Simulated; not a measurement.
# Changed inputs in constrained RPA: TbO2 (Fm-3m)

What does U in TbO2 (Fm-3m) depend on besides the window?

Main program and level: unnamed code; constrained RPA on LDA, plane waves, PAW.

**1. The starting structure**

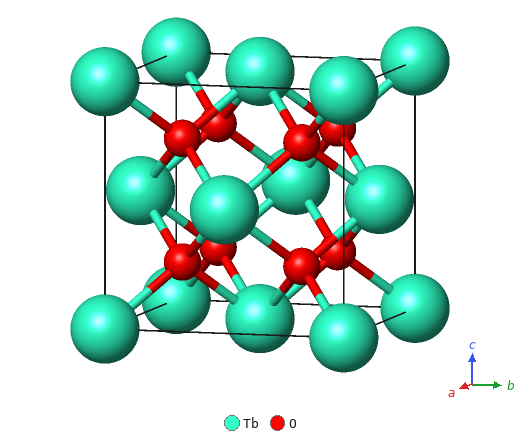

Start, viewed slightly off an axis; terbium teal, oxygen red. This picture shows the conventional cell, with its axes. Some periodic images of atoms are drawn too.

Coordinates:

```cif
data_structure
_symmetry_space_group_name_H-M 'Fm-3m'
_symmetry_Int_Tables_number 225
_cell_length_a 5.2200
_cell_length_b 5.2200
_cell_length_c 5.2200
_cell_angle_alpha 90.000
_cell_angle_beta 90.000
_cell_angle_gamma 90.000
_cell_volume 142.24
loop_
_atom_site_label
_atom_site_type_symbol
_atom_site_symmetry_multiplicity
_atom_site_Wyckoff_symbol
_atom_site_fract_x
_atom_site_fract_y
_atom_site_fract_z
_atom_site_occupancy
Tb1 Tb 4 a 0.00000 0.00000 0.00000 1
O1 O 8 c 0.25000 0.25000 0.75000 1
```

The cell and positions come from the Crystallography Open Database and are kept as given unless a step says otherwise. The program's search for lower electronic states was switched off, so nothing shows that the state found is the lowest. Spin-orbit coupling is left out unless a step names it. The default PAW set here is soft_2. Its files were made with PBE.

**2. Base: Tb f, bands v4 to c3, 6×6×6 mesh, medium accuracy**

Constrained RPA screens the interaction with every transition except those inside the target bands, which a later many-body model would treat itself.

Contents of input.yaml:

```yaml
crystal:
  lattice:
    - [-2.61, -2.61, 0.0]
    - [-2.61, 0.0, -2.61]
    - [0.0, -2.61, -2.61]
  atoms:
    - { symbol: Tb, position: [0.0, 0.0, 0.0] }
    - { symbol: O, position: [0.25, 0.25, 0.25] }
    - { symbol: O, position: [0.75, 0.75, 0.75] }
kpoints:
  mp_grid: { grid: [12, 12, 12] }
hamiltonian:
  xc: lda
scf:
  occupations: { method: gaussian, width: 0.08 }
  n_extra_bands: 21
  max_iter: 150
  lower_state_search: "off"
output:
  crpa:
    kmesh: [6, 6, 6]
    target_bands: [v4, c3]
    projections: [{ species: Tb, l: f, shell: 4 }]
  local_orbitals:
    kmesh: [6, 6, 6]
    orbitals: [{ species: Tb, l: f, shell: 4 }]
    window: { bands: [v4, c3] }
    seedname: lo
```

On the command line:

```bash
> dft run input.yaml --threads 4 --pin off --max-ram 14745MiB --backend cpu --events-out ev --progress --plain --runs-dir out
```

Numbers of over 12 decimals in the logs are rounded to 6 here.

The log of the run:

```text
Tb: projections on atomic orbitals take those of the free atom [Kr 4d10] 4f9 5s2 5p6 5d0 6s2, of charge +0.00 (hamiltonian.pseudopotentials.projection_atoms); the dataset's partial waves leave at most 4.5e-4 of an orbital's norm unspanned inside its sphere
scf.n_extra_bands = 21 over 16 filled bands (N_el = 31.0): the run solves 37 bands
Engine: dft, aarch64-unknown-linux-gnu
Pseudopotentials: kind: paw
Pseudopotential: Tb, paw, valence charge 19, recommended cutoff 420 eV (normal), Tb.paw
Pseudopotential: O, paw, valence charge 6, recommended cutoff 420 eV (normal), O.paw
Functional definition: SPW92
  exchange = slater_x
  correlation = pw_c
Crystal: 3 atoms, lattice volume = 35.559 Å³
Basis set: ecut = 420 eV, 725 PW (Γ)
Bands: 37, of which v1, the nominal top of the filled ones, is band 16 counted from 1 (15 counted from 0)
Symmetry: 48 space group operations
Space group: Fm-3m (ITA 225), of the structure as read, at distance tolerance 3.3e-5 Å
k-points: 72 of 1728
Non-local potential: Tb, projectors of the file, l = 0: 3, l = 1: 2, l = 2: 2, l = 3: 3
Non-local potential: O, projectors of the file, l = 0: 2, l = 1: 2, l = 2: 1
PAW form: soft (Blöchl's): semilocal exchange-correlation on the pseudo side does not see the compensation charge
PAW frozen core: Tb, regenerated for the run's functional, and the local potential with it (the file was generated under x = pbe(κ = 0.804, μ = 0.219515), c = pbe(β = 0.066725))
PAW frozen core: O, regenerated for the run's functional, and the local potential with it (the file was generated under x = pbe(κ = 0.804, μ = 0.219515), c = pbe(β = 0.066725))
PAW one-centre angular grid: Tb, 590 points (default); XC on 64 Gauss nodes
PAW one-centre angular grid: O, 110 points (default); XC on 64 Gauss nodes
Initial density: superposition of atomic densities (neutral atoms: chi_scale 0, normalization atom), corrected by the library's trained network
Initial wavefunctions: pseudopotential atomic-orbital guess
Functional: x = slater, c = lda
SCF iter   1: F=—  HF=-10843.176130 eV  |F-HF|=—  |Δ(HF+E_count)|=         —  Δρ=6.25e-2  dr2=1.27e0  ethr=1.77e-3  ⟨swp⟩=5.3  Hψ=12527  notcnv=0  defer=352
preconditioner: auto → LDOS  [metal: Δε(μ)=0.003 eV  Ē_g=23.285 eV  σ=0.080 eV  W_gap=0.02  n_scr=14 (ndim 8)  ℏωp=33.5 eV  f_vac=0.064  D(μ)=15.79/eV (n_scr^D=410)  β→1.0]
SCF iter   2: F=—  HF=-10843.088827 eV  |F-HF|=—  |Δ(HF+E_count)|=   8.73e-2  Δρ=1.62e-2  dr2=5.75e-2  ethr=1.77e-3  ⟨swp⟩=2.0  Hψ=3809  notcnv=0  defer=870
SCF iter   3: F=—  HF=-10843.079068 eV  |F-HF|=—  |Δ(HF+E_count)|=   9.76e-3  Δρ=1.57e-2  dr2=5.92e-2  ethr=1.86e-4  ⟨swp⟩=2.5  Hψ=3186  notcnv=0  defer=881
[...]
cRPA screening: q 22/216 (q-point 8)
cRPA screening: q 28/216 (q-point 9)
cRPA screening: q 52/216 (q-point 10)
cRPA screening: q 76/216 (q-point 11)
cRPA screening: q 100/216 (q-point 12)
cRPA screening: q 112/216 (q-point 15)
cRPA screening: q 118/216 (q-point 16)
cRPA screening: q 142/216 (q-point 17)
cRPA screening: q 154/216 (q-point 22)
cRPA screening: q 157/216 (q-point 52)
cRPA screening: q 181/216 (q-point 53)
cRPA screening: q 205/216 (q-point 59)
SCF converged after 10 iterations
Free energy (F): -10843.064423 eV
Harris-Foulkes:  -10843.064423 eV  (|F-HF|=1.46e-8)
Internal energy: -10842.995901 eV  (E = F + TS)
E sigma→0 (E₀):  -10843.030162 eV
Entropy (-TS):   -0.068522 eV (-22.841 meV/atom)
Fermi energy:    12.329327 eV
--- Per-component energies (eV) ---
  E_band       = 80.040504
  E_kinetic    = 714.488998
  E_local      = -3028.341553  (includes V_loc(G=0)·N_el)
  E_nonlocal   = 758.582334
  E_hartree    = 1190.405686
  E_xc         = -338.138955
  E_vxc        = -398.022087  (∫ρ·V_xc dr)
  E_paw        = -6790.819737  (= ΣΔE_a)
  E_vpaw       = -347.489011  (= ΣTr[D̂ρ^β])
  E_aug_tail   = 0.004884  (compensation charges beyond the density's cutoff)
  E_ewald      = -3350.798673
  E_core_change = 1.621114  (= ΣΔE_core)
  E_smearing   = -0.068522  (= −TS)
  E_closure    = -0.000000  (closes the sum)
  Σ components = -10843.064423   (vs F -10843.064423, Δ=0.00e0)
--- Band table (eV; the first three rows and the last of 72) ---
  k-point 0: bands = [... 12 lower, 12.2248, 12.2356, 12.2356, 12.2356, 13.0360, 13.0360, 13.0360, 18.4072, ... 17 higher]
  k-point 1: bands = [... 12 lower, 12.2351, 12.2351, 12.2357, 12.2359, 12.9548, 12.9836, 12.9836, 18.5063, ... 17 higher]
  k-point 2: bands = [... 12 lower, 12.2320, 12.2320, 12.2367, 12.2691, 12.7658, 12.8682, 12.8682, 18.7420, ... 17 higher]
  k-point 71: bands = [... 12 lower, 12.1703, 12.2069, 12.2069, 12.3402, 12.3843, 12.3843, 13.1215, 18.3364, ... 17 higher]
--- cRPA (band scheme, projected local orbitals): target bands 13..19 (1-based), 7 Wannier function(s), 6×6×6 mesh, 38 bands' worth read of 43 solved, ecut_chi 136.0 eV, v(q+G=0) probe_charge, pair densities all_electron ---
  bands read: the sum over 38 bands ends inside a degenerate multiplet in 19 slots, whose members it reads at an even weight; the widest, k=0: bands 38 to 40 (counted from 1) at 1/3 each
  χ-basis size per q: N_G = 116..138
  window electrons = 7.0000, filled by tetrahedron_uncorrected; constrained ε̄⁻¹(q = 0, 0) head = 0.107207; min gauge Gram eig = 0.4433
  Kanamori averages over each shell's own Wannier functions (sites counted from 0, functions from 1):
    Site 0, 4F, 7 of 7 f orbitals (Wannier functions 1, 2, 3, 4, 5, 6, 7; wannier90's mr 1, 2, 3, 4, 5, 6, 7):
      screened: U = 3.2128 eV, U' = 2.0347 eV, J = 0.5437 eV
      screened f-shell averages: U_bar = F0 = 2.2030 eV, J_bar = 0.7120 eV
      screened, to within: U = 7.9e-3 eV, U' = 7.8e-3 eV, J = 8.3e-4 eV
      screened f-shell averages, to within: U_bar = 6.4e-3 eV, J_bar = 1.1e-3 eV
      bare: V = 27.8381 eV, V' = 26.1583 eV, J = 0.7447 eV
      bare f-shell averages: V_bar = F0 = 26.3983 eV, J_bar = 0.9846 eV
  Hermiticity witness max|P − P†| over intra, direct and exchange elements: 2.13e-14 eV (screened), 7.11e-15 eV (bare)
  Reality witness max|Im| over intra, direct and exchange elements: 7.37e-18 eV (screened), 8.91e-19 eV (bare)
```

Wall time 9.5 min (4 threads of Arm Neoverse V2, shared host); peak memory 0.67 GiB.

Numbers from this step:

| Quantity | Value |
| --- | --- |
| U | 3.213 eV |
| U prime (inter-orbital) | 2.035 eV |
| J | 0.5437 eV |
| bare V | 27.84 eV |
| bare J | 0.7447 eV |
| stated bound on U | 0.007845 eV |
| U over bare V | 0.1154 |
| electrons in the window | 7.000 |
| head of the constrained inverse dielectric matrix | 0.1072 |
| least eigenvalue of the projection's overlap | 0.4433 |
| target functions | 7 |
| bands in the sums | 38 |
| r.m.s. miss of the model bands | 0.001341 eV |
| width of the target bands | 1.127 eV |
| weight of the projected orbitals in the window | 0.8609 |

On the Tb f shell, screening brings the on-site interaction from 27.8 eV down to U = 3.21 eV.

**3. Changed: 4×4×4 mesh**

input.yaml, the sections that differ from step 2:

```yaml
output:
  crpa:
    kmesh: [4, 4, 4]
    target_bands: [v4, c3]
    projections: [{ species: Tb, l: f, shell: 4 }]
# crystal, kpoints, hamiltonian, scf: as in step 2
```

The log of the run:

```text
[...]
Crystal: 3 atoms, lattice volume = 35.559 Å³
Basis set: ecut = 420 eV, 725 PW (Γ)
Bands: 37, of which v1, the nominal top of the filled ones, is band 16 counted from 1 (15 counted from 0)
Symmetry: 48 space group operations
[...]
k-points: 72 of 1728
[...]
SCF iter   1: F=—  HF=-10843.176130 eV  |F-HF|=—  |Δ(HF+E_count)|=         —  Δρ=6.25e-2  dr2=1.27e0  ethr=1.77e-3  ⟨swp⟩=5.3  Hψ=12527  notcnv=0  defer=352
[...]
SCF iter  10: F=-10843.064423 eV  HF=-10843.064423 eV  |F-HF|=1.46e-8  |Δ(HF+E_count)|=   2.10e-8  Δρ=6.22e-6  dr2=1.33e-8  ethr=3.23e-10  ⟨swp⟩=7.6  Hψ=12886  notcnv=0
SCF 1 converged in 10 iterations: F = -10843.064423 eV  dr2 = 1.33e-8
[...]
NSCF: frozen V_eff on 8 k-points
[...]
cRPA screening: q 1/64
cRPA screening: q 2/64
cRPA screening: q 10/64 (q-point 3)
cRPA screening: q 14/64 (q-point 6)
cRPA screening: q 20/64 (q-point 7)
cRPA screening: q 44/64 (q-point 8)
cRPA screening: q 56/64 (q-point 11)
cRPA screening: q 59/64 (q-point 28)
SCF converged after 10 iterations
Free energy (F): -10843.064423 eV
[...]
Internal energy: -10842.995901 eV  (E = F + TS)
E sigma→0 (E₀):  -10843.030162 eV
Entropy (-TS):   -0.068522 eV (-22.841 meV/atom)
Fermi energy:    12.329327 eV
[...]
--- Band table (eV; the first three rows and the last of 72) ---
  k-point 0: bands = [... 12 lower, 12.2248, 12.2356, 12.2356, 12.2356, 13.0360, 13.0360, 13.0360, 18.4072, ... 17 higher]
  k-point 1: bands = [... 12 lower, 12.2351, 12.2351, 12.2357, 12.2359, 12.9548, 12.9836, 12.9836, 18.5063, ... 17 higher]
  k-point 2: bands = [... 12 lower, 12.2320, 12.2320, 12.2367, 12.2691, 12.7658, 12.8682, 12.8682, 18.7420, ... 17 higher]
  k-point 71: bands = [... 12 lower, 12.1703, 12.2069, 12.2069, 12.3402, 12.3843, 12.3843, 13.1215, 18.3364, ... 17 higher]
[...]
χ-basis size per q: N_G = 116..137
[...]
screened: U = 3.1913 eV, U' = 2.0148 eV, J = 0.5433 eV
      screened f-shell averages: U_bar = F0 = 2.1829 eV, J_bar = 0.7113 eV
      screened, to within: U = 7.7e-3 eV, U' = 7.6e-3 eV, J = 8.3e-4 eV
      screened f-shell averages, to within: U_bar = 6.2e-3 eV, J_bar = 1.1e-3 eV
      bare: V = 27.8518 eV, V' = 26.1728 eV, J = 0.7447 eV
      bare f-shell averages: V_bar = F0 = 26.4127 eV, J_bar = 0.9845 eV
[...]
```

It took 82 s on 4 threads; peak memory 0.56 GiB.

Numbers from this step:

```yaml
u: 3.191 eV
u_prime_inter_orbital: 2.015 eV
j: 0.5433 eV
bare_v: 27.85 eV
bare_j: 0.7447 eV
stated_bound_on_u: 0.007637 eV
u_over_bare_v: 0.1146
electrons_in_the_window: 7.000
head_of_the_constrained_inverse_dielectric_matrix: 0.1043
least_eigenvalue_of_the_projection_s_overlap: 0.4433
target_functions: 7
bands_in_the_sums: 38
width_of_the_target_bands: 1.127 eV
weight_of_the_projected_orbitals_in_the_window: 0.8609
```

On the Tb f shell, screening brings the on-site interaction from 27.9 eV down to U = 3.19 eV.

**4. Changed: sums over states**

input.yaml, as its differences from that of step 3:

```diff
@@ -20,4 +20,7 @@
   crpa:
-    kmesh: [4, 4, 4]
+    kmesh: [6, 6, 6]
     target_bands: [v4, c3]
     projections: [{ species: Tb, l: f, shell: 4 }]
+    accuracy: sum_over_states
+    n_empty_bands: 64
+    ecut_chi: 136
```

The log of the run:

```text
[...]
Crystal: 3 atoms, lattice volume = 35.559 Å³
Basis set: ecut = 420 eV, 725 PW (Γ)
Bands: 37, of which v1, the nominal top of the filled ones, is band 16 counted from 1 (15 counted from 0)
Symmetry: 48 space group operations
[...]
k-points: 72 of 1728
[...]
χ-basis size per q: N_G = 116..138
[...]
U and J over all bands: no bound (output.crpa.accuracy: sum_over_states); those below are of the sums over the bands read on the sphere of ecut_chi, with what the atoms add
[...]
screened: U = 3.7433 eV, U' = 2.4151 eV, J = 0.6132 eV
      screened f-shell averages: U_bar = F0 = 2.6049 eV, J_bar = 0.8029 eV
      bare: V = 27.8381 eV, V' = 26.1583 eV, J = 0.7447 eV
      bare f-shell averages: V_bar = F0 = 26.3983 eV, J_bar = 0.9846 eV
[...]
[key lines of the parts left out:]
SCF converged after 10 iterations
Free energy (F): -10843.064423 eV
Fermi energy:    12.329327 eV
```

The job ended after 16 s (4 threads; peak memory 0.74 GiB).

This variant gives U = 3.74 eV against 3.21 eV. It is a finite sum over empty states with no bound on its error and stays out of the table below.

**5. Changed: accuracy low**

input.yaml, as its differences from that of step 4:

```diff
@@ -23,4 +23,2 @@
     projections: [{ species: Tb, l: f, shell: 4 }]
-    accuracy: sum_over_states
-    n_empty_bands: 64
-    ecut_chi: 136
+    accuracy: low
```

The log of the run:

```text
[...]
Crystal: 3 atoms, lattice volume = 35.559 Å³
Basis set: ecut = 420 eV, 725 PW (Γ)
Bands: 37, of which v1, the nominal top of the filled ones, is band 16 counted from 1 (15 counted from 0)
Symmetry: 48 space group operations
[...]
k-points: 72 of 1728
[...]
χ-basis size per q: N_G = 116..138
[...]
screened: U = 3.2232 eV, U' = 2.0458 eV, J = 0.5432 eV
      screened f-shell averages: U_bar = F0 = 2.2140 eV, J_bar = 0.7114 eV
      screened, to within: U = 7.7e-2 eV, U' = 7.6e-2 eV, J = 8.0e-3 eV
      screened f-shell averages, to within: U_bar = 6.2e-2 eV, J_bar = 1.1e-2 eV
      bare: V = 27.8381 eV, V' = 26.1583 eV, J = 0.7447 eV
      bare f-shell averages: V_bar = F0 = 26.3983 eV, J_bar = 0.9846 eV
[...]
[key lines of the parts left out:]
SCF converged after 10 iterations
Free energy (F): -10843.064423 eV
Fermi energy:    12.329327 eV
```

Elapsed: 6.7 min, on 4 threads; peak memory 0.64 GiB.

Numbers from this step:

- U: 3.223 eV
- U prime (inter-orbital): 2.046 eV
- J: 0.5432 eV
- bare V: 27.84 eV
- bare J: 0.7447 eV
- stated bound on U: 0.07610 eV
- U over bare V: 0.1158
- electrons in the window: 7.000
- head of the constrained inverse dielectric matrix: 0.1072
- least eigenvalue of the projection's overlap: 0.4433
- target functions: 7
- bands in the sums: 38
- width of the target bands: 1.127 eV
- weight of the projected orbitals in the window: 0.8609

On the Tb f shell, screening brings the on-site interaction from 27.8 eV down to U = 3.22 eV.

**6. Changed: more bands than orbitals**

input.yaml, as its differences from that of step 5:

```diff
@@ -21,4 +21,3 @@
     kmesh: [6, 6, 6]
-    target_bands: [v4, c3]
+    target_bands: [v4, c4]
     projections: [{ species: Tb, l: f, shell: 4 }]
-    accuracy: low
```

The log of the run:

```text
Error: invalid value for `output.crpa.projections`: 7 orbital(s) selected but the target window spans 8 band(s); name one orbital per band of it
```

Wall time 0.18 s (4 threads); peak memory 0.09 GiB.

The input was rejected at the start.

The program's message: “Error: invalid value for `output.crpa.projections`: 7 orbital(s) selected but the target window spans 8 band(s); name one orbital per band of it”

The fault put into this input: more bands than orbitals.

**7. Changed: volume -6 %**

The cell differs from the one that the last finished run ended in (a 3.691 → 3.616 Å, b 3.691 → 3.616 Å, c 3.691 → 3.616 Å).

input.yaml, the sections that differ from step 6:

```yaml
crystal:
  lattice:
    - [-2.5567197437, -2.5567197437, 0.0]
    - [-2.5567197437, 0.0, -2.5567197437]
    - [0.0, -2.5567197437, -2.5567197437]
  atoms:
    - { symbol: Tb, position: [0.0, 0.0, 0.0] }
    - { symbol: O, position: [0.25, 0.25, 0.25] }
    - { symbol: O, position: [0.75, 0.75, 0.75] }
output:
  crpa:
    kmesh: [6, 6, 6]
    target_bands: [v4, c3]
    projections: [{ species: Tb, l: f, shell: 4 }]
  local_orbitals:
    kmesh: [6, 6, 6]
    orbitals: [{ species: Tb, l: f, shell: 4 }]
    window: { bands: [v4, c3] }
    seedname: lo
# kpoints, hamiltonian, scf: as in step 6
```

The log of the run:

```text
[...]
Crystal: 3 atoms, lattice volume = 33.426 Å³
Basis set: ecut = 420 eV, 645 PW (Γ)
Bands: 37, of which v1, the nominal top of the filled ones, is band 16 counted from 1 (15 counted from 0)
Symmetry: 48 space group operations
[...]
k-points: 72 of 1728
[...]
χ-basis size per q: N_G = 112..129
[...]
screened: U = 3.4338 eV, U' = 2.2369 eV, J = 0.5526 eV
      screened f-shell averages: U_bar = F0 = 2.4079 eV, J_bar = 0.7236 eV
      screened, to within: U = 6.9e-3 eV, U' = 6.8e-3 eV, J = 8.3e-4 eV
      screened f-shell averages, to within: U_bar = 5.4e-3 eV, J_bar = 1.1e-3 eV
      bare: V = 27.9247 eV, V' = 26.2472 eV, J = 0.7474 eV
      bare f-shell averages: V_bar = F0 = 26.4869 eV, J_bar = 0.9870 eV
[...]
[key lines of the parts left out:]
SCF converged after 10 iterations
Free energy (F): -10843.084854 eV
Fermi energy:    13.557267 eV
```

Wall time 8.6 min (4 threads); peak memory 0.65 GiB.

This step gave:

| Property | Result |
| --- | --- |
| U | 3.434 eV |
| U prime (inter-orbital) | 2.237 eV |
| J | 0.5526 eV |
| bare V | 27.92 eV |
| bare J | 0.7474 eV |
| stated bound on U | 0.006887 eV |
| U over bare V | 0.1230 |
| electrons in the window | 7.000 |
| head of the constrained inverse dielectric matrix | 0.1154 |
| least eigenvalue of the projection's overlap | 0.4490 |
| target functions | 7 |
| bands in the sums | 38 |
| r.m.s. miss of the model bands | 0.001496 eV |
| width of the target bands | 1.214 eV |
| weight of the projected orbitals in the window | 0.8579 |

On the Tb f shell, screening brings the on-site interaction from 27.9 eV down to U = 3.43 eV.

**8. Changed: volume +6 %**

The cell differs from the one that the last finished run ended in (a 3.616 → 3.763 Å, b 3.616 → 3.763 Å, c 3.616 → 3.763 Å).

input.yaml, as its differences from that of step 7:

```diff
@@ -2,5 +2,5 @@
   lattice:
-    - [-2.5567197437, -2.5567197437, 0.0]
-    - [-2.5567197437, 0.0, -2.5567197437]
-    - [0.0, -2.5567197437, -2.5567197437]
+    - [-2.6611894665, -2.6611894665, 0.0]
+    - [-2.6611894665, 0.0, -2.6611894665]
+    - [0.0, -2.6611894665, -2.6611894665]
   atoms:
```

The log of the run:

```text
[...]
Crystal: 3 atoms, lattice volume = 37.693 Å³
Basis set: ecut = 420 eV, 725 PW (Γ)
Bands: 37, of which v1, the nominal top of the filled ones, is band 16 counted from 1 (15 counted from 0)
Symmetry: 48 space group operations
[...]
k-points: 72 of 1728
[...]
χ-basis size per q: N_G = 126..144
[...]
screened: U = 3.0027 eV, U' = 1.8453 eV, J = 0.5342 eV
      screened f-shell averages: U_bar = F0 = 2.0106 eV, J_bar = 0.6995 eV
      screened, to within: U = 5.8e-3 eV, U' = 5.7e-3 eV, J = 8.0e-4 eV
      screened f-shell averages, to within: U_bar = 4.4e-3 eV, J_bar = 1.1e-3 eV
      bare: V = 27.7346 eV, V' = 26.0535 eV, J = 0.7414 eV
      bare f-shell averages: V_bar = F0 = 26.2936 eV, J_bar = 0.9816 eV
[...]
[key lines of the parts left out:]
SCF converged after 9 iterations
Free energy (F): -10842.912757 eV
Fermi energy:    11.244754 eV
```

The job ended after 11 min (4 threads; peak memory 0.69 GiB; 41 min of CPU time).

This step gave:

* U: 3.003 eV
* U prime (inter-orbital): 1.845 eV
* J: 0.5342 eV
* bare V: 27.73 eV
* bare J: 0.7414 eV
* stated bound on U: 0.005794 eV
* U over bare V: 0.1083
* electrons in the window: 7.000
* head of the constrained inverse dielectric matrix: 0.09917
* least eigenvalue of the projection's overlap: 0.4364
* target functions: 7
* bands in the sums: 38
* r.m.s. miss of the model bands: 0.001244 eV
* width of the target bands: 1.054 eV
* weight of the projected orbitals in the window: 0.8631

On the Tb f shell, screening brings the on-site interaction from 27.7 eV down to U = 3.00 eV.

(Part 1 of 2 ends here.)

[Paths, hosts, dates, memory and timing lines, banners, echoed tables and standing remarks are left out of the program output.]

[Logs are printed without paths, hosts, clocks, repeated set-up lines and the standing remarks that a program may print on its own settings, such as how far it seeks lower states.]

[Runs of the session that timed out or met a known fault of the program may be left out.]

[Hosts, paths, dates, database ids (printed as entryN), source tags and the programs' standing remarks are cut or masked in the printed files.]
